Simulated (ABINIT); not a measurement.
# A GW run on TlBr (Pm-3m) in ABINIT, with inputs changed, part 2 of 2

Aim: change inputs of a GW run on TlBr (Pm-3m) and see what moves.

ABINIT 10.8.3; PBE and many-body steps on it, plane waves. Known limits of the many-body steps: not at the basis limit; no spin-orbit coupling; coarse k mesh.

So far. Step 2 (Screening, 4×4×4 mesh, 188 bands, screening to 190.5 eV): Local fields lower ε∞ by 14 %. On a Γ-centred mesh this coarse the value itself is usually too large, while a short band sum pulls it down. Step 3 (Base): The gap on the mesh goes from 1.86 eV to 3.48 eV, a correction of +1.61 eV.

## 6. Fewer bands in the self-energy

Level of this step: G0W0 on PBE, plane waves, norm-conserving pseudopotentials (ABINIT).

Contents of run.abi:

```
acell 3*1.0 Angstrom
rprim 
  3.980000000000 0.000000000000 0.000000000000
  0.000000000000 3.980000000000 0.000000000000
  0.000000000000 0.000000000000 3.980000000000
ntypat 2
znucl 81 35
natom 2
typat 1 2
xred 
  0.000000000000 0.000000000000 0.000000000000
  0.500000000000 0.500000000000 0.500000000000
pp_dirpath "pseudos"
pseudos "Tl.upf, Br.upf"
ecut 34
ngkpt 4 4 4
nshiftk 1
shiftk 0 0 0
kptopt 1
chksymbreak 0
istwfk *1
occopt 1
irdwfk 1
optdriver 4
nband 39
gwcalctyp 0
ecutsigx 34
symsigma 1
nkptgw 2
kptgw 
  0.5000000000 0.0000000000 0.0000000000
  0.0000000000 0.0000000000 0.0000000000
bdgw 
  17 22
  17 21
ecuteps 7
irdscr 1
ppmodel 1
indata_prefix "in"
outdata_prefix "out"
tmpdata_prefix "tmp"
```

Started as:

```console
$ OMP_NUM_THREADS=1 mpirun -n 4 abinit run.abi > log
```

Log:

```text
.Version 10.8.3 of ABINIT. v10.8.2 released Aug 2026.

 Symmetries : space group Pm -3 m (#221); Bravais cP (primitive cubic)
[... echo of the input left out ...]
== DATASET  1 ==================================================================
-   mpi_nproc: 4, omp_nthreads: 1 (-1 if OMP is not activated)

--- !DatasetInfo
iteration_state: {dtset: 1, }
dimensions: {natom: 2, nkpt: 10, mband: 39, nsppol: 1, nspinor: 1, nspden: 1, mpw: 4068, }
cutoff_energies: {ecut:  34.0, pawecutdg:  -1.0, }
electrons: {nelect:   3.80000000E+01, charge:   0.00000000E+00, occopt:   1.00000000E+00, tsmear:   1.00000000E-02, }

 SIGMA: Calculation of the GW corrections

 Based on a program developped by R.W. Godby, V. Olevano, G. Onida, and L. Reining.
 Incorporated in ABINIT by V. Olevano, G.-M. Rignanese, and M. Torrent.
.Using double precision arithmetic ; gwpc =  8

[... cell and pseudopotentials left out ...]
--------------------------------------------------------------------------------

 ==== K-mesh for the wavefunctions ====
 Number of points in the irreducible wedge :    10
[... list of points left out ...]
 Together with 48 symmetry operations and time-reversal symmetry
 yields    64 points in the full Brillouin Zone.

 ==== Q-mesh for screening function ====
 Number of points in the irreducible wedge :    10
[... list of points left out ...]
 Together with 48 symmetry operations and time-reversal symmetry
 yields    64 points in the full Brillouin Zone.

 vcoul_init : cutoff-mode = AUXILIARY_FUNCTION
 q-points for optical limit:   1
     1)      0.000010    0.000020    0.000030
 setmesh: FFT mesh size selected  =    40x   40x   40
          total number of points  =        64000

 Number of electrons calculated from density =   38.0000; Expected =   38.0000
[...]
number of omega for Sigma on real axis              0
 max omega for Sigma on real axis  [eV]           0.00
 zcut for avoiding poles [eV]                     0.10

 EPSILON^-1 parameters (SCR file):
 dimension of the eps^-1 matrix on file            389
 dimension of the eps^-1 matrix used               389
 number of plane-waves for wavefunctions          3959
 number of bands                                   188
 number of q-points in IBZ                          10
 number of frequencies                               2
 number of real frequencies                          1
 number of imag frequencies                          1

 matrix elements of self-energy operator (all in [eV])

 Perturbative Calculation

--- !SelfEnergy_ee
iteration_state: {dtset: 1, }
kpoint     : [   0.500,    0.000,    0.000, ]
spin       : 1
KS_gap     :    1.862
QP_gap     :    3.148
Delta_QP_KS:    1.285
data: !SigmaeeData |
     Band     E0 <VxcDFT>   SigX SigC(E0)      Z dSigC/dE  Sig(E)    E-E0       E
       17   3.024 -14.779 -19.802   3.631   0.802  -0.247 -15.896  -1.117   1.907
       18   3.024 -14.779 -19.802   3.631   0.802  -0.247 -15.896  -1.117   1.907
       19   3.826 -14.940 -18.381   2.563   0.815  -0.227 -15.656  -0.716   3.110
[...]
--- !SelfEnergy_ee
iteration_state: {dtset: 1, }
kpoint     : [   0.000,    0.000,    0.000, ]
spin       : 1
KS_gap     :    8.321
QP_gap     :   10.205
Delta_QP_KS:    1.884
data: !SigmaeeData |
     Band     E0 <VxcDFT>   SigX SigC(E0)      Z dSigC/dE  Sig(E)    E-E0       E
[...]
20  10.846  -8.544  -4.214  -3.433   0.834  -0.199  -7.796   0.748  11.593
       21  10.846  -8.544  -4.214  -3.433   0.834  -0.199  -7.796   0.748  11.593

== END DATASET(S) ==============================================================
================================================================================

 -outvars: echo values of variables after computation  --------
           etotal      0.0000000000E+00
            nband          39
             nkpt          10
          spgroup         221
 [... the other variables as echoed above ...]

 Calculation completed.
```

Wall time 12 s (4 MPI ranks of Arm Neoverse V2, shared host); peak memory 0.94 GiB; 48 s of CPU time.

Numbers from this step:

- G0W0 gap on the points computed: 3.148 eV
- starting gap on the mesh: 1.862 eV
- k of the valence top: 0.5, 0, 0
- k of the conduction bottom: 0.5, 0, 0
- Z at the valence top: 0.815
- Z at the conduction bottom: 0.838
- least direct G0W0 gap on the computed points: 3.148 eV

## 7. Broadening of the poles

Changes to run.abi since step 6:

```diff
@@ -24,3 +24,3 @@
 optdriver 4
-nband 39
+nband 188
 gwcalctyp 0
@@ -38,2 +38,3 @@
 ppmodel 1
+zcut 0.01 eV
 indata_prefix "in"
```

Log:

```text
.Version 10.8.3 of ABINIT. v10.8.2 released Aug 2026.

 Symmetries : space group Pm -3 m (#221); Bravais cP (primitive cubic)
[... echo of the input left out ...]
== DATASET  1 ==================================================================
-   mpi_nproc: 4, omp_nthreads: 1 (-1 if OMP is not activated)

--- !DatasetInfo
iteration_state: {dtset: 1, }
dimensions: {natom: 2, nkpt: 10, mband: 188, nsppol: 1, nspinor: 1, nspden: 1, mpw: 4068, }
cutoff_energies: {ecut:  34.0, pawecutdg:  -1.0, }
[...]
Band     E0 <VxcDFT>   SigX SigC(E0)      Z dSigC/dE  Sig(E)    E-E0       E
[...]
20  10.846  -8.544  -4.214  -4.076   0.826  -0.210  -8.334   0.210  11.055
       21  10.846  -8.544  -4.214  -4.076   0.826  -0.210  -8.334   0.210  11.055

== END DATASET(S) ==============================================================
================================================================================

 -outvars: echo values of variables after computation  --------
           etotal      0.0000000000E+00
            nband         188
             nkpt          10
          spgroup         221
 [... the other variables as echoed above ...]

 Calculation completed.
```

Run time: 46 s. Hardware: 4 MPI ranks; peak memory 1.7 GiB.

This step gave:

```
G0W0 gap on the points computed              : 3.475 eV
starting gap on the mesh                     : 1.862 eV
k of the valence top                         : 0.5, 0, 0
k of the conduction bottom                   : 0.5, 0, 0
least direct G0W0 gap on the computed points : 3.475 eV
```

Against G0W0 in ABINIT (4×4×4 mesh, 188 bands, screening to 190.5 eV, Godby-Needs plasmon pole), the gap moves by +0.000 eV.

## 8. More bands than the file holds

Changes to run.abi since step 7:

```diff
@@ -24,3 +24,3 @@
 optdriver 4
-nband 188
+nband 564
 gwcalctyp 0
@@ -38,3 +38,2 @@
 ppmodel 1
-zcut 0.01 eV
 indata_prefix "in"
```

Log:

```text
.Version 10.8.3 of ABINIT. v10.8.2 released Aug 2026.

 Symmetries : space group Pm -3 m (#221); Bravais cP (primitive cubic)
================================================================================
 Values of the parameters that define the memory need of the present run
     intxc =       0    ionmov =       0      iscf =       7    lmnmax =       7
     lnmax =       7     mgfft =      40  mpssoang =       4    mqgrid =    3001
     natom =       2  nloc_mem =       1    nspden =       1   nspinor =       1
    nsppol =       1      nsym =      48    n1xccc =    2501    ntypat =       2
    occopt =       1   xclevel =       2
-    mband =         564        mffmem =           1         mkmem =           3
       mpw =        4068          nfft =       64000          nkpt =          10
================================================================================
  Rough estimation (10% accuracy) of disk space for files :
================================================================================

--------------------------------------------------------------------------------
------------- Echo of variables that govern the present computation ------------
--------------------------------------------------------------------------------
 -outvars: echo values of preprocessed input variables --------
            acell      1.8897261259E+00  1.8897261259E+00  1.8897261259E+00 Bohr

             bdgw          17      22      17      21
      chksymbreak           0
             ecut      3.40000000E+01 Hartree
          ecuteps      7.00000000E+00 Hartree
         ecutsigx      3.40000000E+01 Hartree
          ecutwfn      3.40000000E+01 Hartree
-          fftalg         312
           irdscr           1
           irdwfk           1

[...]
SIGMA: Calculation of the GW corrections

 Based on a program developped by R.W. Godby, V. Olevano, G. Onida, and L. Reining.
 Incorporated in ABINIT by V. Olevano, G.-M. Rignanese, and M. Torrent.
.Using double precision arithmetic ; gwpc =  8

 Real(R)+Recip(G) space primitive vectors, cartesian coordinates (Bohr,Bohr^-1):
 R(1)=  7.5211100  0.0000000  0.0000000  G(1)=  0.1329591  0.0000000  0.0000000
 R(2)=  0.0000000  7.5211100  0.0000000  G(2)=  0.0000000  0.1329591  0.0000000
 R(3)=  0.0000000  0.0000000  7.5211100  G(3)=  0.0000000  0.0000000  0.1329591
 Unit cell volume ucvol=  4.2544735E+02 bohr^3
 Angles (23,13,12)=  9.00000000E+01  9.00000000E+01  9.00000000E+01 degrees

--- Pseudopotential description ------------------------------------------------
- Tl Generated using ONCVPSP code by D. R. Hamann
- 81.00000  21.00000  220201                  znucl, zion, pspdat
12 -101130 3 -1 2026                          pspcod,pspxc,lmax,lloc,mmax
     nproj     2     2     2     1
  pspatm : epsatm=   25.91746799
         --- l  ekb(1:nproj) -->
[...]
3    7.670230
 pspatm: atomic psp has been read  and splines computed

- Br Generated using ONCVPSP code by D. R. Hamann
- 35.00000  17.00000  171031                  znucl, zion, pspdat
12 -101130 2 -1 1098                          pspcod,pspxc,lmax,lloc,mmax
     nproj     2     2     2     0
  pspatm : epsatm=   32.00824270
         --- l  ekb(1:nproj) -->
[...]
1    5.489786    0.992404
             2   -9.090900   -4.055053
 pspatm: atomic psp has been read  and splines computed

   2.20117701E+03                                ecore*ucvol(ha*bohr**3)
--------------------------------------------------------------------------------

--- !ERROR
message: |
    Number of bands stored WFK file is less than required.
    WFK mband: 196, self-energy nband: 564

--- !ERROR
message: |
    Number of bands stored WFK file is less than required.
    WFK mband: 196, self-energy nband: 564

--- from the log ---
Number of bands stored WFK file is less than required.
    WFK mband: 196, self-energy nband: 564
```

Run time: 2 s. Hardware: 4 MPI ranks; peak memory 0.06 GiB.

The run stopped with an error after 2 s.

The program's words: Number of bands stored WFK file is less than required. WFK mband: 196, self-energy nband: 564

The fault put into this input: more bands than the file holds.

## 9. Side by side

Times are wall times on 4 MPI ranks of Arm Neoverse V2, shared host, good to a factor of about two. A run's time includes the screening step that it read.

```
                                 run   mesh  bands  screening cutoff (eV)  DFT gap (eV)  gap on the mesh (eV)  direct (eV)  ε∞ used     time
                                base  4×4×4    188                  190.5         1.862                 3.475        3.475     6.52    3 min
                     exchange cutoff  4×4×4    188                  190.5         1.862                 3.475        3.475     6.52  3.1 min
smaller part of the screening matrix  4×4×4    188                   95.2         1.862                 3.393        3.393     6.52  2.5 min
      fewer bands in the self-energy  4×4×4     39                  190.5         1.862                 3.148        3.148     6.52  2.5 min
             broadening of the poles  4×4×4    188                  190.5         1.862                 3.475        3.475     6.52    3 min
```

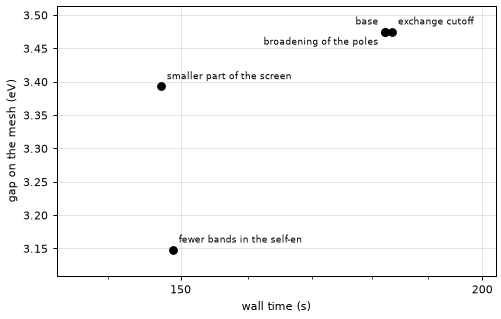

Result against wall time.

## 10. Outcome

```yaml
base: 3.475 eV
exchange_cutoff: 3.475 eV
smaller_part_of_the_screening_matrix: 3.393 eV
fewer_bands_in_the_self_energy: 3.148 eV
broadening_of_the_poles: 3.475 eV
known_limits: not at the basis limit; no spin-orbit coupling; coarse k mesh
```

What this shows: Exchange cutoff: no change against base (keys changed: ecutsigx). Smaller part of the screening matrix: −0.082 eV against base (keys changed: ecuteps). Fewer bands in the self-energy: −0.327 eV against base (keys changed: nband). Broadening of the poles: no change against base (keys changed: zcut). Bands and cutoff are finite, so the gap is not at the basis limit. The miss can reach some tenths of an eV and take either sign; the mesh is an error of its own. In the G0W0 runs levels were corrected at 2 k points alone, so a gap called «on the mesh» is the least over those, and an edge elsewhere would be missed. The 4×4×4 mesh is coarse for this cell, which bears on the long-range parts of exchange and screening. Where an edge is built on 6p states of lead, bismuth or thallium, scalar-relativistic gaps usually stand too wide, by a few tenths to over one eV. The many-body steps are scalar-relativistic: spin-orbit coupling is not in them.

[Paths, hosts, dates, memory and timing lines, banners, echoed tables and standing remarks are left out of the program output.]

[Logs are printed without paths, hosts, clocks, repeated set-up lines and the standing remarks that a program may print on its own settings, such as how far it seeks lower states.]

[Runs of the session that timed out or met a known fault of the program may be left out.]

[Hosts, paths, dates, database ids (printed as entryN), source tags and the programs' standing remarks are cut or masked in the printed files.]

[G0W0 gaps are taken among the corrected bands and points alone; a level outside them can change the order at an edge.]

[Where the unnamed code stands beside ABINIT at settings called matched, ABINIT's density can come from a denser mesh and the files from another edition; pairs whose starting gaps differed by over 0.03 eV were left out, so agreement reads better than it is.]
